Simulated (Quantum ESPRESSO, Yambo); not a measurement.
# LiBr (Fm-3m): G0W0 with Yambo, start to end, part 2 of 2

How does a plane-wave GW calculation on LiBr (Fm-3m) run from the first input to the gap?

Quantum ESPRESSO 7.5 and Yambo 5.3.0; PBE and many-body steps on it, plane waves. Known limits of the many-body steps: not at the basis limit; no spin-orbit coupling; coarse k mesh.

So far. Step 3 (Bands along the symmetry lines): The gap is 4.933 eV, −0.005 eV from the run before at this level. Step 4 (Empty states on the mesh, 4×4×4 mesh, 501 bands): On this mesh the gap is 4.938 eV.

### 5. Conversion and set-up

This step: Yambo 5.3.0; conversion and set-up on PBE, plane waves, norm-conserving pseudopotentials.

The states are converted to the many-body program's format and the q mesh is built.

Launch:

```bash
(cd o/x.save; p2y > p2y.log; mv SAVE ../..); yambo > setup.log
```

Output:

```text
 Yambo, version 5.3.0

 [02] CORE Variables Setup
 =========================

  [02.01] Unit cells
  ==================

  Cell kind             :  FCC
  Atoms in the cell     :  Li  Br
  number of Li atoms    :  1
  number of Br atoms    :  1

  List of atomic masses
  Mass of Li    :  6.940000
  Mass of Br    :  79.90400

  List of atomic coordinates    : [cc]
  Li1       :  0.000000  0.000000  0.000000  order 1
  Br1       :  5.197975  5.197975  5.197975  order 2

  Alat factors          :  5.197975  5.197975  5.197975 [a.u.]
  Direct lattice volume :  280.8876 [a.u.]
  Direct lattice vectors:  A[ 1 ]  A[ 2 ]  A[ 3 ]
   A[ 1 ]:  0.000000  1.000000  1.000000  [iru]
   0.000000  5.197975  5.197975  [cc]
   A[ 2 ]:  1.000000  0.000000  1.000000  [iru]
   5.197975  0.000000  5.197975  [cc]
   A[ 3 ]:  1.000000  1.000000  0.000000  [iru]
   5.197975  5.197975  0.000000  [cc]

  Recip. lattice volume :  0.883094 [a.u.]
  Recip. lattice vectors:  B[ 1 ]  B[ 2 ]  B[ 3 ]
   B[ 1 ]: -0.500000  0.500000  0.500000  [iku]
  -0.604388  0.604388  0.604388  [cc]
   B[ 2 ]:  0.500000 -0.500000  0.500000  [iku]
   0.604388 -0.604388  0.604388  [cc]
   B[ 3 ]:  0.500000  0.500000 -0.500000  [iku]
   0.604388  0.604388 -0.604388  [cc]

  [02.02] Symmetries
  ==================

  Inversion symmetry    : yes
  Spatial inversion     : yes
  Inversion index       :  25
  K-space Time-reversal : no
  Magnetic symmetries   : no
  Group table correct   : yes
  Symmetries units      :  [cc]

   [S  1]:   1.0000     -0.65936E-17 -0.65936E-17 -0.65936E-17   1.0000      0.65936E-17  0.65936E-17  0.65936E-17   1.0000
   [S  2]:  -1.0000      0.65936E-17 -0.65936E-17  0.65936E-17  -1.0000      0.65936E-17 -0.65936E-17 -0.65936E-17   1.0000
   [S  3]:  -1.0000     -0.65936E-17  0.65936E-17  0.65936E-17   1.0000     -0.65936E-17 -0.65936E-17  0.65936E-17  -1.0000
[...]
[... 36 further rows ...]
   [S 47]: -0.65936E-17   1.0000      0.65936E-17  0.65936E-17 -0.65936E-17  -1.0000       1.0000      0.65936E-17 -0.65936E-17
   [S 48]: -0.65936E-17  -1.0000     -0.65936E-17  0.65936E-17  0.65936E-17   1.0000       1.0000     -0.65936E-17  0.65936E-17

  [02.03] Reciprocal space
  ========================

  nG shells         :  280
  nG charge         :  25125
  nG WFs            :   3817
  nC WFs            :  3156
  G-vecs. in first 28 shells:  [ Number ]
     1    9   15   27   51   59   65   89  113
    137   169   181   229   259   283   307   331   339
    387   411   459   531   537   561   609   645   701
    725
  ...
  Shell energy in first 28 shells:  [ mHa ]
    0.00000      547.927      730.569      1461.14      2009.07      2191.71      2922.28      3470.20      3652.85
    4383.42      4931.34      5844.55      6392.48      6575.12      7305.69      7853.62      8036.26      8766.83
[...]
K/Q-points units:
  rlu = crystal or reduced units; cc = cartesian coordinates; iku = interal k-units

  K [1]          [rlu]:  0.000000  0.000000  0.000000
         WF components:  3143
  K [2]          [rlu]: -0.97745E-17 -0.97745E-17  0.25000
         WF components:  3134
  K [3]          [rlu]:  0.19549E-16  0.19549E-16 -0.50000
         WF components:  3142
  K [4]          [rlu]:  0.12908E-17  0.25000      0.25000
         WF components:  3122
  K [5]          [rlu]:  0.19736E-16  0.25000     -0.50000
         WF components:  3140
  [... 2 further k-points ...]
  K [8]          [rlu]:  0.250000 -0.500000 -0.250000
         WF components:  3156

  [02.05] Energies & Occupations
  ==============================

  [X] === General ===
  [X] Electronic Temperature                        :  0.000000  0.000000 [eV K]
  [X] Bosonic    Temperature                        :  0.000000  0.000000 [eV K]
  [X] Finite Temperature mode                       : no
  [X] El. density                                   :  0.48050E+24 [cm-3]
  [X] Fermi Level                                   :  3.688161 [eV]

  [X] === Gaps and Widths ===
  [X] Conduction Band Min                           :  4.938102 [eV]
  [X] Valence Band Max                              :  0.000000 [eV]
  [X] Filled Bands                                  :  10
  [X] Empty Bands                                   :    11   501
  [X] Direct Gap                                    :  4.938102 [eV]
  [X] Direct Gap localized at k                     :  1
  [X] Indirect Gap                                  :  4.938102 [eV]
  [X] Indirect Gap between kpts                     :  1  1
  [X] Last valence band width                       :  1.136711 [eV]
  [X] 1st conduction band width                     :  3.078079 [eV]

  E @ K [1]:  [eV]
   -58.863      -58.863      -58.860      -58.860      -58.860      -44.353      -13.434     -0.56570E-12
  -0.22583E-12   0.0000       4.9381       10.521       10.521       10.521       12.250       12.250
   12.25016  13.23536  13.23536  13.95210  22.26329  29.43113  29.43113  29.43113
  occ @ K [1]
[...]
E @ K [2]:  [eV]
[...]
occ @ K [2]
[...]
E @ K [3]:  [eV]
[...]
occ @ K [3]
[...]
E @ K [4]:  [eV]
[...]
occ @ K [4]
[...]
E @ K [5]:  [eV]
[...]
occ @ K [5]
[...]
[... 2 further k-points ...]
  E @ K [8]:  [eV]
[...]
occ @ K [8]
[...]
2.000000  2.000000  0.000000  0.000000  0.000000  0.000000  0.000000  0.000000
   0.000000  0.000000  0.000000  0.000000  0.000000  0.000000  0.000000  0.000000

 [03] Transferred momenta grid and indexing
 ==========================================

 IBZ Q-points                                      :   8
 BZ  Q-points                                      :   64

 K/Q-points units:
 rlu = crystal or reduced units; cc = cartesian coordinates; iku = interal k-units

 Q [1]          [rlu]:  0.000000  0.000000  0.000000
 Q [2]          [rlu]: -0.97745E-17 -0.97745E-17  0.25000
 Q [3]          [rlu]:  0.19549E-16  0.19549E-16 -0.50000
[...]
Q [7]          [rlu]: -0.25816E-17 -0.50000     -0.50000
 Q [8]          [rlu]:  0.250000 -0.500000 -0.250000

  [03.01] X indexes
  =================

   [03.01.01] Sigma indexes
   ========================

 [06] Game Over & Game summary
```

### 6. Screening and self-energy, 4×4×4 mesh, 501 bands, screening to 353.7 eV

G0W0 replaces the xc potential by the self-energy, built once from these orbitals. Only a window of levels is corrected, while the sums run over the empty bands that the input names.

This step: G0W0 on PBE, plane waves, norm-conserving pseudopotentials.

gw3.in reads:

```
HF_and_locXC
gw0
dyson
ppa
em1d
rim_cut
RandQpts= 1000000
RandGvec= 1 RL
EXXRLvcs= 76 Ry
VXCRLvcs= 304 Ry
Chimod= "HARTREE"
% BndsRnXp
 1 | 501 |
%
NGsBlkXp= 26 Ry
% LongDrXp
 1 | 1 | 1 |
%
% GbndRnge
 1 | 501 |
%
DysSolver= "n"
ExtendOut
PPAPntXp= 27.21138 eV
% QPkrange
 1 | 1 | 9 | 12 |
%
```

Launch:

```bash
OMP_NUM_THREADS=1 mpirun -n 4 yambo -F gw3.in -J gw3 -C gw3 > gw3.log
```

Output:

```text
 Yambo, version 5.3.0

 [02] CORE Variables Setup
 =========================

  [... cell, symmetries and grids as in the set-up ...]

  [02.05] Energies & Occupations
  ==============================

  [X] === General ===
  [X] Electronic Temperature                        :  0.000000  0.000000 [eV K]
  [X] Bosonic    Temperature                        :  0.000000  0.000000 [eV K]
  [X] Finite Temperature mode                       : no
  [X] El. density                                   :  0.48050E+24 [cm-3]
  [X] Fermi Level                                   :  3.688161 [eV]

  [X] === Gaps and Widths ===
  [X] Conduction Band Min                           :  4.938102 [eV]
  [X] Valence Band Max                              :  0.000000 [eV]
  [X] Filled Bands                                  :  10
  [X] Empty Bands                                   :    11   501
  [X] Direct Gap                                    :  4.938102 [eV]
  [X] Direct Gap localized at k                     :  1
  [X] Indirect Gap                                  :  4.938102 [eV]
  [X] Indirect Gap between kpts                     :  1  1
  [X] Last valence band width                       :  1.136711 [eV]
  [X] 1st conduction band width                     :  3.078079 [eV]

 [03] Transferred momenta grid and indexing
 ==========================================

 IBZ Q-points                                      :   8
 BZ  Q-points                                      :   64

 K/Q-points units:
 rlu = crystal or reduced units; cc = cartesian coordinates; iku = interal k-units

 Q [1]          [rlu]:  0.000000  0.000000  0.000000
 Q [2]          [rlu]: -0.97745E-17 -0.97745E-17  0.25000
 Q [3]          [rlu]:  0.19549E-16  0.19549E-16 -0.50000
 Q [4]          [rlu]:  0.12908E-17  0.25000      0.25000
 Q [5]          [rlu]:  0.21767E-16  0.25000      0.50000
 Q [6]          [rlu]:  0.19549E-16  0.25000     -0.25000
 Q [7]          [rlu]: -0.25816E-17 -0.50000     -0.50000
 Q [8]          [rlu]:  0.250000 -0.500000 -0.250000

 [04] Coloumb potential Random Integration (RIM)
 ===============================================

  [04.01] RIM initialization
  ==========================

  * Diagonal components only detected *

  8 x (sBL volume)        :  0.110387 [a.u.]
  sBZ random points       :  1000000
  Points outside the sBZ  :   7968281
  RL volume               :  0.883094 [a.u.]
  Integrated volume       :  0.886609 [a.u.]

  [04.02] RIM integrals
  =====================

  Gamma point sphere radius             :  0.087014 [a.u.]
  Points outside the sphere             :   800476
  [Int_sBZ(q=0) 1/q^2]*(Vol_sBZ)^(-1/3) =:  7.776341
                                 should be <:  7.795600

  Summary of Coulomb integrals for non-metallic bands |Q|[au] RIM/Bare

  Q [1] 0.100000E-4 0.997530 * Q [2] 0.261708 1.068455
  Q [4] 0.302194 1.066792 * Q [6] 0.427367 1.029758
  Q [5] 0.501132 1.022667 * Q [3] 0.523415 1.020719
  Q [7] 0.604388 1.017590 * Q [8] 0.675726 1.014588

 [05] Dipoles
 ============

  [05.01] Setup: observables and procedures
  =========================================

 [06] Dynamic Dielectric Matrix (PPA)
 ====================================

 [WR./gw3//ndb.pp]---------------------------------------------------------------
  Brillouin Zone Q/K grids (IBZ/BZ)                :    8   64    8   64
  RL vectors                                       :   3839 [WF]
  Coulomb cutoff potential                         : none
  Electronic Temperature                           :  0.000000 [K]
  Bosonic    Temperature                           :  0.000000 [K]
  PPA    diel. fun.  energies                      : Perdew, Burke & Ernzerhof(X)+Perdew, Burke & Ernzerhof(C)
  wavefunctions                                    : Perdew, Burke & Ernzerhof(X)+Perdew, Burke & Ernzerhof(C)
  Global Gauge                                     : length
  X matrix size                                    :   645
  X band range                                     :     1   501
  X e/h energy range                               : -1.000000 -1.000000 [eV]
  X Time ordering                                  : R
  X Hxc Kernel                                     : HARTREE
  X Drude frequency                                :  0.000000  0.000000
  X poles                                          :  100.0000 [o/o]
  RL vectors in the sum                            :   3839
  [r,Vnl] included                                 : yes
  Field direction                                  :  0.577350E-5  0.577350E-5  0.577350E-5
  BZ energy Double Grid                            : no
  BZ energy DbGd points                            : 0
  BZ Q point size factor                           : -1.000000
  X Optical Averaged directions                    : none

 [07] Local Exchange-Correlation + Non-Local Fock
 ================================================

 [VXC] Plane waves :  25125
 [EXS] Plane waves :   3215

 QP @ state[ 1 ] K range:  1  1
 QP @ state[ 1 ] b range:   9  12

 [xc] Functional : Perdew, Burke & Ernzerhof(X)+Perdew, Burke & Ernzerhof(C)
 [xc] LIBXC used to calculate xc functional
  PP Number of Atomic Species                      :  2
  NLCC RL compoments                               :  25125
  PP Number of Atomic Species                      :  2
  NLCC RL compoments                               :  25125

 [xc] E_xc :  -14.20358 [Ha]
      E_xc :  -28.40717 [Ry]

  Local XC kind (lXC) : Perdew, Burke & Ernzerhof(X)+Perdew, Burke & Ernzerhof(C)
  Non-Local XC kind (nlXC) : Hartree-Fock

  Corrections @ K [1] :  [eV]
 <9|nlXC|9> = -20.02582 -0.40958E-17 <9|lXC|9> = -14.96863  0.70806E-16
 <10|nlXC|10> = -20.02597  0.24415E-17 <10|lXC|10> = -14.96863  0.56645E-15
 <11|nlXC|11> = -5.957624  0.31985E-17 <11|lXC|11> = -9.798777  0.47202E-16
 <12|nlXC|12> = -3.739683  0.39799E-18 <12|lXC|12> = -8.709831 -0.47204E-16

 [08] Dyson equation: Newton solver
 ==================================

  [08.01] G0W0 (W PPA)
  ====================

  [  GW  ] Bands range     :     1   501
  [GW/PPA] G damping       :  0.100000 [eV]

  QP @ state[ 1 ] K range:  1  1
  QP @ state[ 1 ] b range:   9  12

   Sc/G bands                                       :     1   501
   Sc/G damping                                     :  0.100000 ev
   Sc bands terminator                              : no
   Sx RL components                                 :   3215

   QP @ state[ 1 ] K range                          :  1  1
   QP @ state[ 1 ] b range                          :   9  12
   GF energies kind                                 : Perdew, Burke & Ernzerhof(X)+Perdew, Burke & Ernzerhof(C)
   GF WF`s kind                                     : Perdew, Burke & Ernzerhof(X)+Perdew, Burke & Ernzerhof(C)
   Xs energies kind                                 : Perdew, Burke & Ernzerhof(X)+Perdew, Burke & Ernzerhof(C)
   Xs WF`s kind                                     : Perdew, Burke & Ernzerhof(X)+Perdew, Burke & Ernzerhof(C)

 [11] Game Over & Game summary
```

This step gave:

| Property | Result |
| --- | --- |
| G0W0 gap on the points computed | 7.965 eV |
| starting gap on the mesh | 4.938 eV |
| k of the valence top | 0, 0, 0 |
| k of the conduction bottom | 0, 0, 0 |
| least direct G0W0 gap on the computed points | 7.965 eV |
| Z at the valence top | 0.8181 |
| Z at the conduction bottom | 0.8475 |

The gap on the mesh goes from 4.94 eV to 7.97 eV, a correction of +3.03 eV.

Limits: finite bands, cutoff and mesh; no spin-orbit coupling; coarse k mesh. v1 is the top filled band, c1 the lowest empty one. The levels before and after the correction (eV, zero at the valence-band top of each column):

```
           conduction bottom  valence top
Kohn-Sham               4.94         0.00
     G0W0               7.97         0.00
```

```
             level  energy (eV)
Kohn-Sham  Γ v2-v1        0.000
Kohn-Sham     Γ c1        4.938
Kohn-Sham     Γ c2       10.521
     G0W0  Γ v2-v1        0.000
     G0W0     Γ c1        7.965
     G0W0     Γ c2       14.159
```

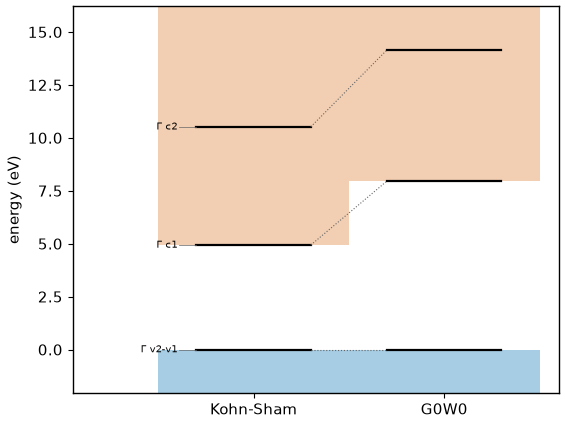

Levels before and after the correction. Shaded: valence and conduction bands.

### 7. Where the time went

Times are wall times on the hardware named with each run, good to a factor of about two.

| step | time | memory (GiB) |
| --- | --- | --- |
| ground state | 4 s | 0.23 |
| bands along the symmetry lines | 3.3 s | 0.21 |
| empty states on the mesh | 53 s | 0.85 |

### 8. Results

```yaml
pbe_gap: 4.93 eV, indirect (only 5 meV under the direct gap)
g0w0_gap_on_the_mesh: 7.97 eV
gw_settings: 4×4×4 mesh, 501 bands, screening to 353.7 eV, Godby-Needs plasmon pole
known_limits: not at the basis limit; no spin-orbit coupling; coarse k mesh
```

G0W0 moves the gap on the mesh from 4.94 eV to 7.97 eV (+3.03 eV), with Z of 0.82 and 0.85 at the edges. Only 1 of the mesh's irreducible points was corrected, so a valley elsewhere could overtake. The dearest step here is «screening and self-energy». Bands and cutoff are finite, so the gap is not at the basis limit. The miss can reach some tenths of an eV and take either sign; the mesh is an error of its own. In the G0W0 run levels were corrected at 1 k point alone, so a gap called «on the mesh» is the least over those, and an edge elsewhere would be missed. The 4×4×4 mesh is coarse for this cell, which bears on the long-range parts of exchange and screening. The many-body steps are scalar-relativistic: spin-orbit coupling is not in them.

[Paths, hosts, dates, memory and timing lines, banners, echoed tables and standing remarks are left out of the program output.]

[Logs are printed without paths, hosts, clocks, repeated set-up lines and the standing remarks that a program may print on its own settings, such as how far it seeks lower states.]

[Runs of the session that timed out or met a known fault of the program may be left out.]

[Hosts, paths, dates, database ids (printed as entryN), source tags and the programs' standing remarks are cut or masked in the printed files.]
